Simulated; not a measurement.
**Si2H6Se: a spread of methods and bases**

Aim: run Si2H6Se under a spread of inputs, and see what each costs and gives.

Computed with an electronic-structure code, Gaussian basis. Level: the settings change from run to run.

## Step 1: The molecule

The geometry comes from an earlier relaxation with PBE0-D4 in a triple-zeta def2 set; it is a stationary point, not always the lowest conformer.

SMILES `[SiH3][SiH2][SeH]`, 9 atoms, charge 0, spin multiplicity 1.

Atoms are counted from 1 here; the program's logs count them from 0.

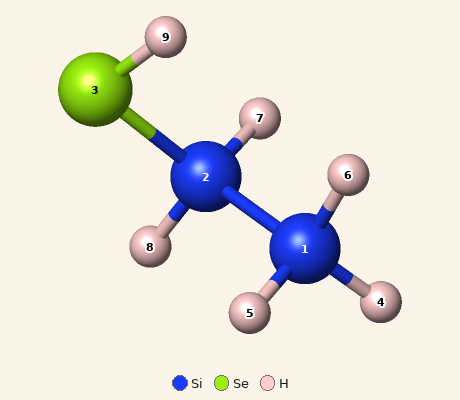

The geometry (silicon blue, selenium green, hydrogen pink); atoms are numbered from 1 in the order of the file.

As a file:

```
Si   -0.96188    0.73615   -0.66705
Si    0.64289   -0.86815   -0.11146
Se    1.94016   -0.10362    1.61075
H    -1.86907    0.24666   -1.74098
H    -0.28630    1.97870   -1.12241
H    -1.77339    1.04042    0.54261
H     0.00898   -2.17140    0.22609
H     1.60699   -1.08481   -1.22145
H     0.78031    0.17986    2.46680
```

## Step 2: r2SCAN/pcseg-2

This run has D4 dispersion.

Contents of in.yaml:

```yaml
crystal:
  periodic: [false, false, false]
  atoms:
    - {symbol: Si, position_ang: [-0.961882, 0.736150, -0.667053]}
    - {symbol: Si, position_ang: [0.642892, -0.868151, -0.111462]}
    - {symbol: Se, position_ang: [1.940163, -0.103624, 1.610748]}
    - {symbol: H, position_ang: [-1.869073, 0.246662, -1.740982]}
    - {symbol: H, position_ang: [-0.286298, 1.978697, -1.122405]}
    - {symbol: H, position_ang: [-1.773392, 1.040424, 0.542613]}
    - {symbol: H, position_ang: [0.008982, -2.171401, 0.226086]}
    - {symbol: H, position_ang: [1.606994, -1.084814, -1.221450]}
    - {symbol: H, position_ang: [0.780313, 0.179857, 2.466805]}
basis:
  gaussian: {orbitals: pcseg-2}
hamiltonian: {xc: {name: r2SCAN}, dispersion: d4}
```

On the command line:

```console
$ dft run in.yaml --threads 2 --pin off --events-out ev --progress --plain --max-ram 4352MiB
```

Standard output:

```text
Functional definition: r2SCAN
  name "r2SCAN"
  cite "Furness, Kaplan, Ning, Perdew & Sun, J. Phys. Chem. Lett. 11, 8208 (2020) doi:10.1021/acs.jpclett.0c02405"
  cite "Furness, Kaplan, Ning, Perdew & Sun, J. Phys. Chem. Lett. 11, 9248 (2020) doi:10.1021/acs.jpclett.0c03077"
  parent r2scan
  parameter k0 = 0.174
  parameter k1 = 0.065
  parameter a1 = 4.9479
  exchange = r2scan_x(k0 = k0, k1 = k1, a1 = a1)
  correlation = r2scan_c
1198 factors; their error is unknown
mean field evaluation 1: about -81202.0816 eV, gradient 1.8e1 eV
mean field evaluation 2: about -81202.6785 eV, gradient 1.2e1 eV
mean field evaluation 4: about -81203.1787 eV, gradient 1.3e0 eV
mean field evaluation 8: about -81203.1236 eV, gradient 1.8e-1 eV
mean field evaluation 16: about -81203.1236 eV, gradient 1.5e-5 eV
mean field -81203.12361954 eV, -2984.1597515638 hartree, gradient 1.5e-5 eV, S^2 0.000000; 0 other end points of the search recorded, 0 dependent functions left out
reference -81203.12363759 eV, -2984.1597522273 hartree; 34, 34 occupied and 161, 161 virtual orbitals, 1198 factors
Total energy: -81203.17368795 eV, -2984.1615915443 hartree
```

Wall time 5.5 s (2 threads of Arm Neoverse V1, shared host).

## Step 3: revPBE/cc-pVTZ-DK

Set apart from the defaults: a grid of angular degree 47, D3(BJ) dispersion, the search for lower states set to light.

Changes to in.yaml since step 2:

```diff
@@ -13,3 +13,5 @@
 basis:
-  gaussian: {orbitals: pcseg-2}
-hamiltonian: {xc: {name: r2SCAN}, dispersion: d4}
+  gaussian: {orbitals: cc-pVTZ-DK, final_grid: {core_spheres: 20, valence_spheres: 16, degree: 47}}
+hamiltonian: {xc: {name: revPBE}, dispersion: d3bj}
+scf: {lower_state_search: light}
+output: {forces: true}
```

Same command.

Standard output:

```text
Functional definition: revPBE
  name "revPBE"
  cite "Zhang & Yang, Phys. Rev. Lett. 80, 890 (1998) doi:10.1103/PhysRevLett.80.890"
  cite "Perdew, Burke & Ernzerhof, Phys. Rev. Lett. 77, 3865 (1996) doi:10.1103/PhysRevLett.77.3865"
  parameter kappa = 1.245
  parameter beta = 0.06672455060314922
  exchange = pbe_x(kappa = kappa, mu = beta*pi^2/3)
  correlation = pbe_c(beta = beta)
1274 factors; their error is unknown
mean field evaluation 1: about -81999.3863 eV, gradient 1.9e1 eV
mean field evaluation 2: about -82000.1793 eV, gradient 1.2e1 eV
mean field evaluation 4: about -82000.7145 eV, gradient 1.2e0 eV
mean field evaluation 8: about -82000.6535 eV, gradient 2.5e-1 eV
mean field evaluation 16: about -82000.6535 eV, gradient 5.2e-5 eV
mean field -82000.65354979 eV, -3013.4684359155 hartree, gradient 5.2e-5 eV, S^2 0.000000; 0 other end points of the search recorded, 0 dependent functions left out
the calculation of the forces begins
reference -82000.65360477 eV, -3013.4684379358 hartree; 34, 34 occupied and 161, 161 virtual orbitals, 1274 factors
Total energy: -82001.16730054 eV, -3013.4873159072 hartree
Relativity: scalar
Atom 0 at    -0.961882     0.736150    -0.667053 Å, force     0.030550    -0.046569    -0.000452 eV/Å
Atom 1 at     0.642892    -0.868151    -0.111462 Å, force    -0.143472     0.015671    -0.057676 eV/Å
Atom 2 at     1.940163    -0.103624     1.610748 Å, force     0.444289     0.067674     0.111635 eV/Å
Atom 3 at    -1.869073     0.246662    -1.740982 Å, force    -0.142618    -0.062838    -0.161204 eV/Å
Atom 4 at    -0.286298     1.978697    -1.122405 Å, force     0.093965     0.181920    -0.064781 eV/Å
Atom 5 at    -1.773392     1.040424     0.542613 Å, force    -0.113963     0.045381     0.170920 eV/Å
Atom 6 at     0.008982    -2.171401     0.226086 Å, force    -0.101057    -0.207552     0.038174 eV/Å
Atom 7 at     1.606994    -1.084814    -1.221450 Å, force     0.153727    -0.033970    -0.160924 eV/Å
Atom 8 at     0.780313     0.179857     2.466805 Å, force    -0.221420     0.040282     0.124308 eV/Å
Dipole moment:    -0.144299    -0.010037    -0.038933 e Å
```

Wall time 6.5 s (2 threads of Arm Neoverse V1, shared host); peak memory 0.27 GiB.

Largest force 0.463 eV/Å, dipole 0.72 D.

## Step 4: SVWN5/6-31G*

Options: coordinates scaled by 0.92.

Contents of in.yaml:

```yaml
crystal:
  periodic: [false, false, false]
  atoms:
    - {symbol: Si, position_ang: [-0.884931, 0.677258, -0.613689]}
    - {symbol: Si, position_ang: [0.591461, -0.798699, -0.102545]}
    - {symbol: Se, position_ang: [1.784950, -0.095334, 1.481888]}
    - {symbol: H, position_ang: [-1.719548, 0.226929, -1.601703]}
    - {symbol: H, position_ang: [-0.263394, 1.820401, -1.032612]}
    - {symbol: H, position_ang: [-1.631521, 0.957190, 0.499204]}
    - {symbol: H, position_ang: [0.008263, -1.997689, 0.207999]}
    - {symbol: H, position_ang: [1.478434, -0.998029, -1.123734]}
    - {symbol: H, position_ang: [0.717888, 0.165469, 2.269461]}
basis:
  gaussian: {orbitals: "6-31G*"}
hamiltonian: {xc: {name: SVWN5}}
output: {forces: true}
```

The command is unchanged.

Standard output:

```text
Functional definition: SVWN5
  name "SVWN5"
  cite "Dirac, Proc. Camb. Phil. Soc. 26, 376 (1930) doi:10.1017/S0305004100016108"
  cite "Slater, Phys. Rev. 81, 385 (1951) doi:10.1103/PhysRev.81.385"
  cite "Vosko, Wilk & Nusair, Can. J. Phys. 58, 1200 (1980) doi:10.1139/p80-159"
  exchange = slater_x
  correlation = vwn5_c
1052 factors; their error is unknown
mean field evaluation 1: about -81033.5319 eV, gradient 2.1e1 eV
mean field evaluation 2: about -81034.0999 eV, gradient 1.9e1 eV
mean field evaluation 4: about -81035.3648 eV, gradient 1.0e0 eV
mean field evaluation 8: about -81035.2747 eV, gradient 3.2e-2 eV
mean field -81035.27465668 eV, -2977.9914159512 hartree, gradient 7.4e-6 eV, S^2 0.000000; 0 other end points of the search recorded, 0 dependent functions left out
the calculation of the forces begins
reference -81035.27469313 eV, -2977.9914172905 hartree; 34, 34 occupied and 51, 51 virtual orbitals, 1052 factors
Total energy: -81035.27469313 eV, -2977.9914172905 hartree
Atom 0 at    -0.884931     0.677258    -0.613689 Å, force     0.359600    -0.505419    -0.059864 eV/Å
Atom 1 at     0.591461    -0.798699    -0.102545 Å, force    -0.713070     0.264686    -0.192390 eV/Å
Atom 2 at     1.784950    -0.095334     1.481888 Å, force     5.004562     0.415096     0.347198 eV/Å
Atom 3 at    -1.719548     0.226929    -1.601703 Å, force    -1.961598    -0.971789    -2.257226 eV/Å
Atom 4 at    -0.263394     1.820401    -1.032612 Å, force     1.406271     2.654605    -0.949854 eV/Å
Atom 5 at    -1.631521     0.957190     0.499204 Å, force    -1.719576     0.662937     2.539398 eV/Å
Atom 6 at     0.008263    -1.997689     0.207999 Å, force    -1.363663    -2.803176     0.606006 eV/Å
Atom 7 at     1.478434    -0.998029    -1.123734 Å, force     2.004533    -0.507283    -2.382330 eV/Å
Atom 8 at     0.717888     0.165469     2.269461 Å, force    -3.017059     0.790343     2.349062 eV/Å
Dipole moment:    -0.217344    -0.018213    -0.029586 e Å
```

Run time: 1.1 s. Hardware: 2 threads of Arm Neoverse V1, shared host.

Largest force 5.034 eV/Å, dipole 1.06 D.

## Step 5: r2SCAN50/cc-pVDZ

Options: D3(BJ) dispersion.

Contents of in.yaml:

```yaml
crystal:
  periodic: [false, false, false]
  atoms:
    - {symbol: Si, position_ang: [-0.961882, 0.736150, -0.667053]}
    - {symbol: Si, position_ang: [0.642892, -0.868151, -0.111462]}
    - {symbol: Se, position_ang: [1.940163, -0.103624, 1.610748]}
    - {symbol: H, position_ang: [-1.869073, 0.246662, -1.740982]}
    - {symbol: H, position_ang: [-0.286298, 1.978697, -1.122405]}
    - {symbol: H, position_ang: [-1.773392, 1.040424, 0.542613]}
    - {symbol: H, position_ang: [0.008982, -2.171401, 0.226086]}
    - {symbol: H, position_ang: [1.606994, -1.084814, -1.221450]}
    - {symbol: H, position_ang: [0.780313, 0.179857, 2.466805]}
basis:
  gaussian: {orbitals: cc-pVDZ}
hamiltonian: {xc: {name: r2SCAN50}, dispersion: d3bj}
```

Same command.

Standard output:

```text
Warning: the engine holds no damping parameters fitted to this dispersion correction and functional, so the run takes those fitted to r2scan50 beside the three-body term, which d3bj leaves out (hamiltonian.dispersion, under Limitations)
Functional definition: r2SCAN50
  name "r2SCAN50"
  cite "Bursch, Neugebauer, Ehlert & Grimme, J. Chem. Phys. 156, 134105 (2022) doi:10.1063/5.0086040"
  cite "Furness, Kaplan, Ning, Perdew & Sun, J. Phys. Chem. Lett. 11, 8208 (2020) doi:10.1021/acs.jpclett.0c02405"
  cite "Furness, Kaplan, Ning, Perdew & Sun, J. Phys. Chem. Lett. 11, 9248 (2020) doi:10.1021/acs.jpclett.0c03077"
  parent r2scan
  parameter a = 0.5
  parameter k0 = 0.174
  parameter k1 = 0.065
  parameter a1 = 4.9479
  exchange = (1 - a)*r2scan_x(k0 = k0, k1 = k1, a1 = a1) + a*exact_x
  correlation = r2scan_c
951 factors; integrals over basis functions are off by at most 9.7e-4 eV
mean field evaluation 1: about -81199.2841 eV, gradient 8.0e0 eV
mean field evaluation 2: about -81199.5388 eV, gradient 3.6e0 eV
mean field evaluation 4: about -81199.5740 eV, gradient 1.1e0 eV
mean field evaluation 8: about -81199.7373 eV, gradient 1.6e-2 eV
mean field evaluation 16: about -81199.7373 eV, gradient 4.2e-5 eV
mean field -81199.73730290 eV, -2984.0353067227 hartree, gradient 4.2e-5 eV, S^2 0.000000; 0 other end points of the search recorded, 0 dependent functions left out
reference -81199.73730936 eV, -2984.0353069603 hartree; 34, 34 occupied and 59, 59 virtual orbitals, 951 factors
Total energy: -81199.82558265 eV, -2984.0385509440 hartree
```

Run time: 4 s. Hardware: 2 threads of Arm Neoverse V1, shared host.

## Step 6: wB97X-V/aug-cc-pVDZ

This run has multiplicity 3.

Changes to in.yaml since step 5:

```diff
@@ -13,3 +13,4 @@
 basis:
-  gaussian: {orbitals: cc-pVDZ}
-hamiltonian: {xc: {name: r2SCAN50}, dispersion: d3bj}
+  gaussian: {orbitals: aug-cc-pVDZ}
+magnetization: {spin_polarized: true, initial_magnetization: 2}
+hamiltonian: {xc: {name: wB97X-V}}
```

Launched as before.

Standard output:

```text
Functional definition: wB97X-V
  name "wB97X-V"
  cite "Mardirossian & Head-Gordon, Phys. Chem. Chem. Phys. 16, 9904 (2014) doi:10.1039/C3CP54374A"
  cite "Becke, J. Chem. Phys. 107, 8554 (1997) doi:10.1063/1.475007"
  cite "Vydrov & Van Voorhis, J. Chem. Phys. 133, 244103 (2010) doi:10.1063/1.3521275"
  parameter omega = 0.3/bohr
  parameter cx = 0.167
  parameter cx1 = 0.603
  parameter cx2 = 1.194
  parameter css0 = 0.556
  parameter css1 = -0.257
  parameter cos0 = 1.219
  parameter cos1 = -1.850
  parameter b = 6.0
  parameter c = 0.01
  exchange = spin_sum(e_x_unif_sr(omega)*poly(b97_u_x, 1 - cx, cx1, cx2)) + cx*exact_x_sr(omega) + exact_x_lr(omega)
  correlation = spin_sum(e_c_pw_same_spin*poly(b97_u_same, css0, css1))
      + integral(e_c_pw_opposite_spin*poly(b97_u_opposite, cos0, cos1)) + vv10(b, c)
1467 factors; integrals over basis functions are off by at most 1.1e-3 eV
602 factors; integrals over basis functions are off by at most 7.9e-6 eV
mean field evaluation 1: about -81187.5707 eV, gradient 9.2e0 eV
mean field evaluation 2: about -81188.3204 eV, gradient 5.0e0 eV
mean field evaluation 4: about -81188.5637 eV, gradient 5.7e-1 eV
mean field evaluation 8: about -81188.6058 eV, gradient 2.1e-1 eV
mean field evaluation 16: about -81188.6174 eV, gradient 6.5e-2 eV
mean field evaluation 32: about -81188.6297 eV, gradient 1.2e-2 eV
mean field -81188.62969217 eV, -2983.6271095574 hartree, gradient 1.9e-6 eV, S^2 2.007544; 6 other end points of the search recorded, 0 dependent functions left out
reference -81188.62969483 eV, -2983.6271096551 hartree; 35, 33 occupied and 109, 111 virtual orbitals, 1467 factors
Total energy: -81188.62969483 eV, -2983.6271096551 hartree
```

Run time: 1.8 min. Hardware: 2 threads of Arm Neoverse V1, shared host; peak memory 1 GiB.

⟨S²⟩ 2.008.

## Step 7: SPW92/cc-pVTZ

Options: high accuracy, the search for lower states set to light.

Changes to in.yaml since step 6:

```diff
@@ -13,4 +13,6 @@
 basis:
-  gaussian: {orbitals: aug-cc-pVDZ}
-magnetization: {spin_polarized: true, initial_magnetization: 2}
-hamiltonian: {xc: {name: wB97X-V}}
+  gaussian: {orbitals: cc-pVTZ}
+hamiltonian: {xc: {name: SPW92}}
+accuracy: high
+scf: {lower_state_search: light}
+output: {forces: true}
```

Same command.

Standard output:

```text
Functional definition: SPW92
  name "SPW92"
  cite "Dirac, Proc. Camb. Phil. Soc. 26, 376 (1930) doi:10.1017/S0305004100016108"
  cite "Slater, Phys. Rev. 81, 385 (1951) doi:10.1103/PhysRev.81.385"
  cite "Perdew & Wang, Phys. Rev. B 45, 13244 (1992) doi:10.1103/PhysRevB.45.13244"
  exchange = slater_x
  correlation = pw_c
3380 factors; integrals over basis functions are off by at most 4.4e-9 eV
mean field evaluation 1: about -81045.4489 eV, gradient 2.2e1 eV
mean field evaluation 2: about -81046.3016 eV, gradient 1.5e1 eV
mean field evaluation 4: about -81047.1031 eV, gradient 1.6e0 eV
mean field evaluation 8: about -81047.0971 eV, gradient 7.7e-2 eV
mean field evaluation 16: about -81047.0971 eV, gradient 8.5e-5 eV
mean field -81047.09708243 eV, -2978.4258820837 hartree, gradient 4.7e-8 eV, S^2 0.000000; 0 other end points of the search recorded, 0 dependent functions left out
the calculation of the forces begins
reference -81047.09708644 eV, -2978.4258822312 hartree; 34, 34 occupied and 161, 161 virtual orbitals, 3380 factors
Total energy: -81047.09708644 eV, -2978.4258822312 hartree
Atom 0 at    -0.961882     0.736150    -0.667053 Å, force     0.232887    -0.232563     0.066457 eV/Å
Atom 1 at     0.642892    -0.868151    -0.111462 Å, force    -0.135320     0.333012     0.145808 eV/Å
Atom 2 at     1.940163    -0.103624     1.610748 Å, force     0.163417    -0.058247    -0.191764 eV/Å
Atom 3 at    -1.869073     0.246662    -1.740982 Å, force    -0.122512    -0.062601    -0.138741 eV/Å
Atom 4 at    -0.286298     1.978697    -1.122405 Å, force     0.092890     0.161959    -0.054619 eV/Å
Atom 5 at    -1.773392     1.040424     0.542613 Å, force    -0.097597     0.035050     0.160975 eV/Å
Atom 6 at     0.008982    -2.171401     0.226086 Å, force    -0.088053    -0.188108     0.045179 eV/Å
Atom 7 at     1.606994    -1.084814    -1.221450 Å, force     0.146117    -0.022178    -0.138170 eV/Å
Atom 8 at     0.780313     0.179857     2.466805 Å, force    -0.191829     0.033676     0.104874 eV/Å
Dipole moment:    -0.182398    -0.012100    -0.048134 e Å
```

It took 17 s on 2 threads of Arm Neoverse V1, shared host; peak memory 0.88 GiB.

Largest force 0.388 eV/Å, dipole 0.91 D.

## Step 8: SPW92/def2-TZVPP

Options: charge +1, multiplicity 2, atoms shaken by 0.08 Å, relativity set to scalar, high accuracy, the search for lower states set to full.

Contents of in.yaml:

```yaml
crystal:
  periodic: [false, false, false]
  atoms:
    - {symbol: Si, position_ang: [-0.895063, 0.708674, -0.752141]}
    - {symbol: Si, position_ang: [0.719037, -0.931994, -0.227326]}
    - {symbol: Se, position_ang: [1.974281, -0.097732, 1.658967]}
    - {symbol: H, position_ang: [-1.733159, 0.115812, -1.802954]}
    - {symbol: H, position_ang: [-0.258356, 2.009978, -1.091786]}
    - {symbol: H, position_ang: [-1.767067, 1.124300, 0.446917]}
    - {symbol: H, position_ang: [-0.043695, -2.075703, 0.226255]}
    - {symbol: H, position_ang: [1.538326, -1.084874, -1.168872]}
    - {symbol: H, position_ang: [0.890574, 0.251130, 2.490478]}
basis:
  gaussian: {orbitals: def2-TZVPP}
total_charge: 1
magnetization: {spin_polarized: true, initial_magnetization: 1}
hamiltonian: {xc: {name: SPW92}, pseudopotentials: {relativity: scalar}}
accuracy: high
scf: {lower_state_search: full}
output: {forces: true}
```

Same command.

Standard output:

```text
Functional definition: SPW92
  name "SPW92"
  cite "Dirac, Proc. Camb. Phil. Soc. 26, 376 (1930) doi:10.1017/S0305004100016108"
  cite "Slater, Phys. Rev. 81, 385 (1951) doi:10.1103/PhysRev.81.385"
  cite "Perdew & Wang, Phys. Rev. B 45, 13244 (1992) doi:10.1103/PhysRevB.45.13244"
  exchange = slater_x
  correlation = pw_c
3644 factors; integrals over basis functions are off by at most 3.3e-8 eV
mean field evaluation 1: about -81659.3633 eV, gradient 2.3e1 eV
mean field evaluation 2: about -81659.3538 eV, gradient 2.3e1 eV
mean field evaluation 4: about -81662.1391 eV, gradient 1.3e1 eV
mean field evaluation 8: about -81663.3260 eV, gradient 6.7e-1 eV
mean field evaluation 16: about -81663.3300 eV, gradient 3.1e-4 eV
mean field evaluation 32: about -81662.4632 eV, gradient 2.2e0 eV
mean field evaluation 64: about -81644.5515 eV, gradient 3.0e1 eV
mean field evaluation 96: about -81663.3299 eV, gradient 2.7e-2 eV
mean field evaluation 128: about -81663.3300 eV, gradient 2.2e-3 eV
mean field evaluation 160: about -81663.3300 eV, gradient 1.6e-5 eV
mean field -81663.32995173 eV, -3001.0720223331 hartree, gradient 3.5e-8 eV, S^2 0.751365; 8 other end points of the search recorded, 0 dependent functions left out
the calculation of the forces begins
reference -81663.32995601 eV, -3001.0720224904 hartree; 34, 33 occupied and 182, 183 virtual orbitals, 3644 factors
Total energy: -81663.32995601 eV, -3001.0720224904 hartree
Relativity: scalar
Atom 0 at    -0.895063     0.708674    -0.752141 Å, force    -0.742655     1.358038     1.115674 eV/Å
Atom 1 at     0.719037    -0.931994    -0.227326 Å, force    -3.699901     1.895537     5.580407 eV/Å
Atom 2 at     1.974281    -0.097732     1.658967 Å, force     0.891475    -0.589562    -1.924924 eV/Å
Atom 3 at    -1.733159     0.115812    -1.802954 Å, force    -0.055821    -0.366720    -0.392938 eV/Å
Atom 4 at    -0.258356     2.009978    -1.091786 Å, force     0.332753    -0.173013    -0.301254 eV/Å
Atom 5 at    -1.767067     1.124300     0.446917 Å, force     0.462600    -0.626571    -0.377058 eV/Å
Atom 6 at    -0.043695    -2.075703     0.226255 Å, force    -0.405721    -0.717452     0.355577 eV/Å
Atom 7 at     1.538326    -1.084874    -1.168872 Å, force     4.618704    -0.942643    -4.893074 eV/Å
Atom 8 at     0.890574     0.251130     2.490478 Å, force    -1.401433     0.162387     0.837590 eV/Å
Dipole moment:    -0.261176    -0.130378    -0.165700 e Å
```

Run time: 36 s. Hardware: 2 threads of Arm Neoverse V1, shared host; peak memory 1.2 GiB.

Largest force 6.959 eV/Å, ⟨S²⟩ 0.751.

(Part 1 of 2 ends here.)
